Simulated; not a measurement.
# AlGaAs2: freezing in a mode

This session takes AlGaAs2 and sets out to trace the energy along mode 12.

Computed with an electronic-structure code (DFT r2SCAN, scalar-relativistic, plane waves, PAW, unless a step's input says otherwise).

### Step 1. The structure to begin with

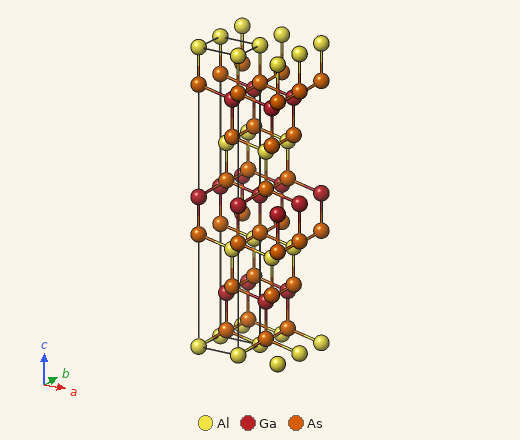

The starting structure, seen slightly off an axis (aluminium yellow, gallium red, arsenic orange). 2×2×1 cells are drawn. Atoms on the faces are drawn again on the opposite ones. The cell drawn here is the conventional one.

As a file:

```
Al Ga As
1.0
     2.00566    1.15797    6.54588
    -2.00566    1.15797    6.54588
     0.00000   -2.31594    6.54588
Al Ga As
1 1 2
Direct
  0.99976 0.99976 0.99976
  0.50013 0.50013 0.50013
  0.12484 0.12484 0.12484
  0.62527 0.62527 0.62527
```

It goes back to an entry of the Materials Project, which need not be the stable form.

The cell is taken as given, not relaxed at this level.

### Step 2. Zero of energy

The reference gives a free energy of -14061.9897 eV, pressure 0.07 GPa, largest force 0.020 eV/Å and gap on the mesh 1.34 eV. It was computed beforehand with the settings of the runs below.

### Step 3. The scan: freezing in a mode

Mode 12 of the phonon run on this cell, counted from the lowest, is frozen in: each atom moves by x times its row below, so x is the largest displacement.

```
atom     ux     uy      uz
 Al1  0.000  0.000   1.000
 Ga2  0.000  0.000  -0.016
 As3  0.000  0.000  -0.223
 As4  0.000  0.000  -0.122
```

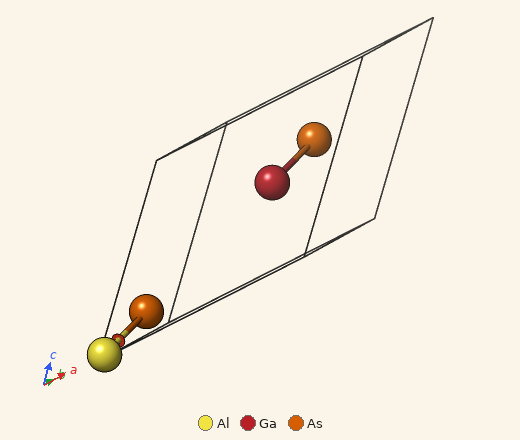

The mode's pattern as arrows, enlarged. Each atom of the cell is drawn once.

### Step 4. x = -0.200 Å

input.yaml reads:

```yaml
crystal:
  lattice:
    - [2.0056614335, 1.1579691685, 6.5458783057]
    - [-2.0056614335, 1.1579691685, 6.5458783057]
    - [0.0, -2.3159383371, 6.5458783057]
  atoms:
    - { symbol: Al, position: [0.9895743542, 0.9895743542, 0.9895743542] }
    - { symbol: Ga, position: [0.5002969156, 0.5002969156, 0.5002969156] }
    - { symbol: As, position: [0.1271126677, 0.1271126677, 0.1271126677] }
    - { symbol: As, position: [0.6265119479, 0.6265119479, 0.6265119479] }
basis:
  ecutwfc: 500
kpoints:
  mp_grid: { grid: [12, 12, 12] }
hamiltonian:
  xc: r2scan
scf:
  occupations: { method: gaussian, width: 0.05 }
output:
  forces: true
  stress: true
  eigenvalues: true
```

The run is started by

```
dft run input.yaml --threads 2 --pin off --max-ram 5120MiB --backend cpu --events-out ev --progress --plain --runs-dir out
```

Output (excerpt; [...] marks lines left out):

```text
Warning: RAYON_NUM_THREADS=2 ignored (pool sized by the plan → 2); use --threads N
[...]
Pseudopotentials: kind: paw
Pseudopotential: Al, paw, valence charge 3, recommended cutoff 500 eV (meta_gga), Al.paw
Pseudopotential: Ga, paw, valence charge 13, recommended cutoff 500 eV (meta_gga), Ga.paw
Pseudopotential: As, paw, valence charge 15, recommended cutoff 500 eV (meta_gga), As.paw
Functional definition: r2SCAN
[...]
Crystal: 4 atoms, lattice volume = 91.217 Å³
Basis set: ecut = 500 eV, 2309 PW (Γ), FFT grids on a1−a3, a2−a3, a3, exchange–correlation on 120×120×216 points (64 copies of the dense FFT grid, shifted against one another)
Bands: 28, of which v1, the nominal top of the filled ones, is band 23 counted from 1 (22 counted from 0)
Symmetry: 6 space group operations
Space group: R3m (ITA 160), of the structure as read, at distance tolerance 4.5e-5 Å
k-points: 189 of 1728 (time reversal used)
[...]
SCF iter   1: F=—  HF=-14061.725709 eV  |F-HF|=—  |Δ(HF+E_count)|=         —  Δρ=6.03e-3  dr2=2.73e-2  dr2_τ=1.35e-2  ethr=1.77e-3  ⟨swp⟩=6.3  Hψ=23339  notcnv=0
[...]
SCF iter   8: F=-14061.751479 eV  HF=-14061.751479 eV  |F-HF|=1.97e-8  |Δ(HF+E_count)|=   7.34e-8  Δρ=2.90e-6  dr2=1.24e-8  dr2_τ=2.17e-10  ethr=2.17e-10  ⟨swp⟩=5.3  Hψ=22378  notcnv=0
[...]
SCF converged after 8 iterations
Free energy (F): -14061.751479 eV
[...]
E sigma→0 (E₀):  -14061.751479 eV
Fermi energy:    7.908234 eV
[...]
--- Forces (eV/Å), atoms counted from 1 ---
  atom   1  Al     0.00000000    -0.00000000     1.78103692
  atom   2  Ga     0.00000000     0.00000000    -0.08774701
  atom   3  As     0.00000000     0.00000000    -1.02820901
  atom   4  As    -0.00000000     0.00000000    -0.66507795
[...]
--- Stress (GPa, compression-positive) ---
        2.128303       0.000000       0.000000
        0.000000       2.128303       0.000000
        0.000000       0.000000      -1.970759
  P = ⅓ Tr σ = 0.7619 GPa (7.619 kbar)
--- Band table (eV; the first three rows and the last of 189) ---
  k-point 0: bands = ["-28.5611", "-28.5600", "-28.5600", "-28.5456", "-28.5456", "-28.2981", "-28.2981", "-28.2662", "-28.2662", "-28.2634", "-7.9334", "-7.8613", "-7.8613", "-7.7913", "-7.7913", "-5.8297", "-4.1833", "1.1028", "5.5543", "5.5543", "6.9784", "6.9784", "7.3745", "8.4420", [...]
[...]
```

It took 19 s on 2 threads of Intel Xeon 6975P-C (Granite Rapids), shared host; peak memory 0.89 GiB.

### Step 5. At x = 0.150 Å

input.yaml reads:

```yaml
crystal:
  lattice:
    - [2.0056614335, 1.1579691685, 6.5458783057]
    - [-2.0056614335, 1.1579691685, 6.5458783057]
    - [0.0, -2.3159383371, 6.5458783057]
  atoms:
    - { symbol: Al, position: [1.0073972744, 1.0073972744, 1.0073972744] }
    - { symbol: Ga, position: [0.5000029758, 0.5000029758, 0.5000029758] }
    - { symbol: As, position: [0.1231429192, 0.1231429192, 0.1231429192] }
    - { symbol: As, position: [0.6243366666, 0.6243366666, 0.6243366666] }
basis:
  ecutwfc: 500
kpoints:
  mp_grid: { grid: [12, 12, 12] }
hamiltonian:
  xc: r2scan
scf:
  occupations: { method: gaussian, width: 0.05 }
output:
  forces: true
  stress: true
  eigenvalues: true
```

The run is started by

```
dft run input.yaml --threads 2 --pin off --max-ram 5120MiB --backend cpu --events-out ev --progress --plain --runs-dir out
```

Output (excerpt; [...] marks lines left out):

```text
Warning: RAYON_NUM_THREADS=2 ignored (pool sized by the plan → 2); use --threads N
[...]
Pseudopotentials: kind: paw
Pseudopotential: Al, paw, valence charge 3, recommended cutoff 500 eV (meta_gga), Al.paw
Pseudopotential: Ga, paw, valence charge 13, recommended cutoff 500 eV (meta_gga), Ga.paw
Pseudopotential: As, paw, valence charge 15, recommended cutoff 500 eV (meta_gga), As.paw
Functional definition: r2SCAN
[...]
Crystal: 4 atoms, lattice volume = 91.217 Å³
Basis set: ecut = 500 eV, 2309 PW (Γ), FFT grids on a1−a3, a2−a3, a3, exchange–correlation on 120×120×216 points (64 copies of the dense FFT grid, shifted against one another)
Bands: 28, of which v1, the nominal top of the filled ones, is band 23 counted from 1 (22 counted from 0)
Symmetry: 6 space group operations
Space group: R3m (ITA 160), of the structure as read, at distance tolerance 4.5e-5 Å
k-points: 189 of 1728 (time reversal used)
[...]
SCF iter   1: F=—  HF=-14061.746657 eV  |F-HF|=—  |Δ(HF+E_count)|=         —  Δρ=6.25e-3  dr2=2.56e-2  dr2_τ=1.37e-2  ethr=1.77e-3  ⟨swp⟩=6.2  Hψ=23221  notcnv=0
[...]
SCF iter   8: F=-14061.774080 eV  HF=-14061.774080 eV  |F-HF|=6.07e-9  |Δ(HF+E_count)|=   5.86e-8  Δρ=2.83e-6  dr2=1.12e-8  dr2_τ=1.54e-10  ethr=2.17e-10  ⟨swp⟩=5.0  Hψ=21426  notcnv=0
[...]
SCF converged after 8 iterations
Free energy (F): -14061.774080 eV
[...]
E sigma→0 (E₀):  -14061.774080 eV
Fermi energy:    7.646564 eV
[...]
--- Forces (eV/Å), atoms counted from 1 ---
  atom   1  Al    -0.00000000     0.00000000    -2.63644435
  atom   2  Ga     0.00000000    -0.00000000     0.11192315
  atom   3  As     0.00000000    -0.00000000     1.77358660
  atom   4  As     0.00000000    -0.00000000     0.75094269
[...]
--- Stress (GPa, compression-positive) ---
       -1.293243       0.000000       0.000000
        0.000000      -1.293243      -0.000000
        0.000000      -0.000000       4.760716
  P = ⅓ Tr σ = 0.7247 GPa (7.247 kbar)
--- Band table (eV; the first three rows and the last of 189) ---
[... band rows left out ...]
[...]
```

Wall time 19 s (2 threads of Intel Xeon 6975P-C (Granite Rapids), shared host); peak memory 0.87 GiB.

### Step 6. Point x = -0.100 Å

input.yaml reads:

```yaml
crystal:
  lattice:
    - [2.0056614335, 1.1579691685, 6.5458783057]
    - [-2.0056614335, 1.1579691685, 6.5458783057]
    - [0.0, -2.3159383371, 6.5458783057]
  atoms:
    - { symbol: Al, position: [0.9946666171, 0.9946666171, 0.9946666171] }
    - { symbol: Ga, position: [0.5002129328, 0.5002129328, 0.5002129328] }
    - { symbol: As, position: [0.1259784539, 0.1259784539, 0.1259784539] }
    - { symbol: As, position: [0.625890439, 0.625890439, 0.625890439] }
basis:
  ecutwfc: 500
kpoints:
  mp_grid: { grid: [12, 12, 12] }
hamiltonian:
  xc: r2scan
scf:
  occupations: { method: gaussian, width: 0.05 }
output:
  forces: true
  stress: true
  eigenvalues: true
```

The run is started by

```
dft run input.yaml --threads 2 --pin off --max-ram 5120MiB --backend cpu --events-out ev --progress --plain --runs-dir out
```

Output (excerpt; [...] marks lines left out):

```text
[...]
SCF converged after 8 iterations
Free energy (F): -14061.923046 eV
[...]
E sigma→0 (E₀):  -14061.923046 eV
Fermi energy:    7.775013 eV
[...]
--- Forces (eV/Å), atoms counted from 1 ---
  atom   1  Al     0.00000000    -0.00000000     1.07736008
  atom   2  Ga     0.00000000     0.00000000    -0.03864189
  atom   3  As    -0.00000000     0.00000000    -0.63730437
  atom   4  As     0.00000000     0.00000000    -0.40142289
[...]
--- Stress (GPa, compression-positive) ---
        1.083298       0.000000       0.000000
        0.000000       1.083298       0.000000
        0.000000       0.000000      -1.355501
  P = ⅓ Tr σ = 0.2704 GPa (2.704 kbar)
--- Band table (eV; the first three rows and the last of 189) ---
  k-point 0: bands = ["-28.4543", "-28.4452", "-28.4452", "-28.4331", "-28.4331", "-28.4002", "-28.4002", "-28.3710", "-28.3710", "-28.3709", "-8.0037", "-7.9408", "-7.9408", "-7.8693", "-7.8693", "-5.7783", "-4.1588", "0.9270", "5.7595", "5.7595", "6.9492", "6.9492", "7.1692", "8.3808", [...]
[...]
```

Wall time 20 s (2 threads of Intel Xeon 6975P-C (Granite Rapids), shared host); peak memory 0.9 GiB.

### Step 7. At x = 0.050 Å

input.yaml reads:

```yaml
crystal:
  lattice:
    - [2.0056614335, 1.1579691685, 6.5458783057]
    - [-2.0056614335, 1.1579691685, 6.5458783057]
    - [0.0, -2.3159383371, 6.5458783057]
  atoms:
    - { symbol: Al, position: [1.0023050115, 1.0023050115, 1.0023050115] }
    - { symbol: Ga, position: [0.5000869586, 0.5000869586, 0.5000869586] }
    - { symbol: As, position: [0.1242771331, 0.1242771331, 0.1242771331] }
    - { symbol: As, position: [0.6249581755, 0.6249581755, 0.6249581755] }
basis:
  ecutwfc: 500
kpoints:
  mp_grid: { grid: [12, 12, 12] }
hamiltonian:
  xc: r2scan
scf:
  occupations: { method: gaussian, width: 0.05 }
output:
  forces: true
  stress: true
  eigenvalues: true
```

The run is started by

```
dft run input.yaml --threads 2 --pin off --max-ram 5120MiB --backend cpu --events-out ev --progress --plain --runs-dir out
```

Output (excerpt; [...] marks lines left out):

```text
[...]
SCF converged after 8 iterations
Free energy (F): -14061.967841 eV
[...]
E sigma→0 (E₀):  -14061.967841 eV
Fermi energy:    7.627098 eV
[...]
--- Forces (eV/Å), atoms counted from 1 ---
  atom   1  Al     0.00000000     0.00000000    -0.74559183
  atom   2  Ga     0.00000000    -0.00000000     0.04396187
  atom   3  As    -0.00000000    -0.00000000     0.47386228
  atom   4  As     0.00000000    -0.00000000     0.22775627
[...]
--- Stress (GPa, compression-positive) ---
       -0.433264       0.000000       0.000000
        0.000000      -0.433264      -0.000000
       -0.000000      -0.000000       1.277251
  P = ⅓ Tr σ = 0.1369 GPa (1.369 kbar)
--- Band table (eV; the first three rows and the last of 189) ---
  k-point 0: bands = ["-28.5708", "-28.5708", "-28.5513", "-28.5453", "-28.5453", "-28.2917", "-28.2769", "-28.2769", "-28.2537", "-28.2537", "-8.1410", "-8.0914", "-8.0914", "-8.0174", "-8.0174", "-5.7950", "-4.0622", "0.6310", "5.9621", "5.9621", "6.8192", "6.9947", "6.9947", "8.2581", [...]
[...]
```

Wall time 19 s (2 threads of Intel Xeon 6975P-C (Granite Rapids), shared host); peak memory 0.89 GiB.

### Step 8. Point x = 0.200 Å

input.yaml reads:

```yaml
crystal:
  lattice:
    - [2.0056614335, 1.1579691685, 6.5458783057]
    - [-2.0056614335, 1.1579691685, 6.5458783057]
    - [0.0, -2.3159383371, 6.5458783057]
  atoms:
    - { symbol: Al, position: [1.0099434058, 1.0099434058, 1.0099434058] }
    - { symbol: Ga, position: [0.4999609844, 0.4999609844, 0.4999609844] }
    - { symbol: As, position: [0.1225758123, 0.1225758123, 0.1225758123] }
    - { symbol: As, position: [0.6240259121, 0.6240259121, 0.6240259121] }
basis:
  ecutwfc: 500
kpoints:
  mp_grid: { grid: [12, 12, 12] }
hamiltonian:
  xc: r2scan
scf:
  occupations: { method: gaussian, width: 0.05 }
output:
  forces: true
  stress: true
  eigenvalues: true
```

The run is started by

```
dft run input.yaml --threads 2 --pin off --max-ram 5120MiB --backend cpu --events-out ev --progress --plain --runs-dir out
```

Output (excerpt; [...] marks lines left out):

```text
Warning: RAYON_NUM_THREADS=2 ignored (pool sized by the plan → 2); use --threads N
[...]
Pseudopotentials: kind: paw
Pseudopotential: Al, paw, valence charge 3, recommended cutoff 500 eV (meta_gga), Al.paw
Pseudopotential: Ga, paw, valence charge 13, recommended cutoff 500 eV (meta_gga), Ga.paw
Pseudopotential: As, paw, valence charge 15, recommended cutoff 500 eV (meta_gga), As.paw
Functional definition: r2SCAN
[...]
Crystal: 4 atoms, lattice volume = 91.217 Å³
Basis set: ecut = 500 eV, 2309 PW (Γ), FFT grids on a1−a3, a2−a3, a3, exchange–correlation on 120×120×216 points (64 copies of the dense FFT grid, shifted against one another)
Bands: 28, of which v1, the nominal top of the filled ones, is band 23 counted from 1 (22 counted from 0)
Symmetry: 6 space group operations
Space group: R3m (ITA 160), of the structure as read, at distance tolerance 4.5e-5 Å
k-points: 189 of 1728 (time reversal used)
[...]
SCF iter   1: F=—  HF=-14061.555904 eV  |F-HF|=—  |Δ(HF+E_count)|=         —  Δρ=6.35e-3  dr2=2.70e-2  dr2_τ=1.42e-2  ethr=1.77e-3  ⟨swp⟩=6.3  Hψ=23270  notcnv=0
[...]
SCF iter   8: F=-14061.582693 eV  HF=-14061.582693 eV  |F-HF|=5.54e-9  |Δ(HF+E_count)|=   6.06e-8  Δρ=2.64e-6  dr2=9.57e-9  dr2_τ=1.20e-10  ethr=2.17e-10  ⟨swp⟩=5.0  Hψ=21496  notcnv=0
[...]
SCF converged after 8 iterations
Free energy (F): -14061.582693 eV
[...]
E sigma→0 (E₀):  -14061.582693 eV
Fermi energy:    7.668434 eV
[...]
--- Forces (eV/Å), atoms counted from 1 ---
  atom   1  Al    -0.00000000     0.00000000    -3.84892300
  atom   2  Ga     0.00000000    -0.00000000     0.15246537
  atom   3  As     0.00000000    -0.00000000     2.66977517
  atom   4  As     0.00000000    -0.00000000     1.02672142
[...]
--- Stress (GPa, compression-positive) ---
       -1.653240      -0.000000       0.000000
        0.000000      -1.653240      -0.000000
        0.000000      -0.000000       7.239340
  P = ⅓ Tr σ = 1.3110 GPa (13.110 kbar)
--- Band table (eV; the first three rows and the last of 189) ---
[... band rows left out ...]
[...]
```

Wall time 20 s (2 threads of Intel Xeon 6975P-C (Granite Rapids), shared host); peak memory 0.9 GiB.

### Step 9. At x = -0.150 Å

input.yaml reads:

```yaml
crystal:
  lattice:
    - [2.0056614335, 1.1579691685, 6.5458783057]
    - [-2.0056614335, 1.1579691685, 6.5458783057]
    - [0.0, -2.3159383371, 6.5458783057]
  atoms:
    - { symbol: Al, position: [0.9921204856, 0.9921204856, 0.9921204856] }
    - { symbol: Ga, position: [0.5002549242, 0.5002549242, 0.5002549242] }
    - { symbol: As, position: [0.1265455608, 0.1265455608, 0.1265455608] }
    - { symbol: As, position: [0.6262011934, 0.6262011934, 0.6262011934] }
basis:
  ecutwfc: 500
kpoints:
  mp_grid: { grid: [12, 12, 12] }
hamiltonian:
  xc: r2scan
scf:
  occupations: { method: gaussian, width: 0.05 }
output:
  forces: true
  stress: true
  eigenvalues: true
```

The run is started by

```
dft run input.yaml --threads 2 --pin off --max-ram 5120MiB --backend cpu --events-out ev --progress --plain --runs-dir out
```

Output (excerpt; [...] marks lines left out):

```text
[...]
SCF converged after 8 iterations
Free energy (F): -14061.847536 eV
[...]
E sigma→0 (E₀):  -14061.847536 eV
Fermi energy:    7.844581 eV
[...]
--- Forces (eV/Å), atoms counted from 1 ---
  atom   1  Al     0.00000000    -0.00000000     1.47350360
  atom   2  Ga     0.00000000     0.00000000    -0.06358193
  atom   3  As    -0.00000000     0.00000000    -0.85894358
  atom   4  As     0.00000000     0.00000000    -0.55098365
[...]
--- Stress (GPa, compression-positive) ---
        1.609615       0.000000       0.000000
        0.000000       1.609615       0.000000
        0.000000       0.000000      -1.752852
  P = ⅓ Tr σ = 0.4888 GPa (4.888 kbar)
--- Band table (eV; the first three rows and the last of 189) ---
  k-point 0: bands = ["-28.5082", "-28.5026", "-28.5026", "-28.4905", "-28.4905", "-28.3479", "-28.3479", "-28.3175", "-28.3175", "-28.3160", "-7.9663", "-7.8989", "-7.8989", "-7.8282", "-7.8282", "-5.7992", "-4.1744", "1.0174", "5.6596", "5.6596", "6.9612", "6.9612", "7.2756", "8.4136", [...]
[...]
```

Wall time 20 s (2 threads of Intel Xeon 6975P-C (Granite Rapids), shared host); peak memory 0.89 GiB.

### Step 10. At x = 0.100 Å

input.yaml reads:

```yaml
crystal:
  lattice:
    - [2.0056614335, 1.1579691685, 6.5458783057]
    - [-2.0056614335, 1.1579691685, 6.5458783057]
    - [0.0, -2.3159383371, 6.5458783057]
  atoms:
    - { symbol: Al, position: [1.0048511429, 1.0048511429, 1.0048511429] }
    - { symbol: Ga, position: [0.5000449672, 0.5000449672, 0.5000449672] }
    - { symbol: As, position: [0.1237100261, 0.1237100261, 0.1237100261] }
    - { symbol: As, position: [0.624647421, 0.624647421, 0.624647421] }
basis:
  ecutwfc: 500
kpoints:
  mp_grid: { grid: [12, 12, 12] }
hamiltonian:
  xc: r2scan
scf:
  occupations: { method: gaussian, width: 0.05 }
output:
  forces: true
  stress: true
  eigenvalues: true
```

The run is started by

```
dft run input.yaml --threads 2 --pin off --max-ram 5120MiB --backend cpu --events-out ev --progress --plain --runs-dir out
```

Output (excerpt; [...] marks lines left out):

```text
[...]
SCF converged after 8 iterations
Free energy (F): -14061.898967 eV
[...]
E sigma→0 (E₀):  -14061.898967 eV
Fermi energy:    7.632041 eV
[...]
--- Forces (eV/Å), atoms counted from 1 ---
  atom   1  Al     0.00000000     0.00000000    -1.61081418
  atom   2  Ga     0.00000000    -0.00000000     0.07609534
  atom   3  As     0.00000000    -0.00000000     1.05208453
  atom   4  As     0.00000000    -0.00000000     0.48261540
[...]
--- Stress (GPa, compression-positive) ---
       -0.884230       0.000000       0.000000
        0.000000      -0.884230      -0.000000
       -0.000000      -0.000000       2.801968
  P = ⅓ Tr σ = 0.3445 GPa (3.445 kbar)
--- Band table (eV; the first three rows and the last of 189) ---
  k-point 0: bands = ["-28.6325", "-28.6325", "-28.6180", "-28.6088", "-28.6088", "-28.2389", "-28.2227", "-28.2227", "-28.1946", "-28.1946", "-8.1947", "-8.1491", "-8.1491", "-8.0743", "-8.0743", "-5.8321", "-4.0127", "0.5269", "5.9757", "5.9757", "6.6977", "7.0534", "7.0534", "8.2092", [...]
[...]
```

Run time: 24 s. Hardware: 2 threads of Intel Xeon 6975P-C (Granite Rapids), shared host; peak memory 0.91 GiB.

### Step 11. At x = -0.050 Å

input.yaml reads:

```yaml
crystal:
  lattice:
    - [2.0056614335, 1.1579691685, 6.5458783057]
    - [-2.0056614335, 1.1579691685, 6.5458783057]
    - [0.0, -2.3159383371, 6.5458783057]
  atoms:
    - { symbol: Al, position: [0.9972127485, 0.9972127485, 0.9972127485] }
    - { symbol: Ga, position: [0.5001709414, 0.5001709414, 0.5001709414] }
    - { symbol: As, position: [0.1254113469, 0.1254113469, 0.1254113469] }
    - { symbol: As, position: [0.6255796845, 0.6255796845, 0.6255796845] }
basis:
  ecutwfc: 500
kpoints:
  mp_grid: { grid: [12, 12, 12] }
hamiltonian:
  xc: r2scan
scf:
  occupations: { method: gaussian, width: 0.05 }
output:
  forces: true
  stress: true
  eigenvalues: true
```

The run is started by

```
dft run input.yaml --threads 2 --pin off --max-ram 5120MiB --backend cpu --events-out ev --progress --plain --runs-dir out
```

Output (excerpt; [...] marks lines left out):

```text
[...]
SCF converged after 8 iterations
Free energy (F): -14061.972493 eV
[...]
E sigma→0 (E₀):  -14061.972493 eV
Fermi energy:    7.700308 eV
[...]
--- Forces (eV/Å), atoms counted from 1 ---
  atom   1  Al    -0.00000000    -0.00000000     0.58330926
  atom   2  Ga     0.00000000     0.00000000    -0.01271450
  atom   3  As    -0.00000000     0.00000000    -0.35143335
  atom   4  As    -0.00000000     0.00000000    -0.21915470
[...]
--- Stress (GPa, compression-positive) ---
        0.560289      -0.000000       0.000000
        0.000000       0.560289       0.000000
        0.000000       0.000000      -0.746548
  P = ⅓ Tr σ = 0.1247 GPa (1.247 kbar)
--- Band table (eV; the first three rows and the last of 189) ---
  k-point 0: bands = ["-28.4548", "-28.4548", "-28.4284", "-28.4268", "-28.4268", "-28.3998", "-28.3883", "-28.3883", "-28.3737", "-28.3737", "-8.0453", "-7.9870", "-7.9870", "-7.9147", "-7.9147", "-5.7694", "-4.1353", "0.8320", "5.8481", "5.8481", "6.9469", "6.9469", "7.0566", "8.3440", [...]
[...]
```

Wall time 19 s (2 threads of Intel Xeon 6975P-C (Granite Rapids), shared host); peak memory 0.89 GiB.

(Continued in part 2 of 2.)
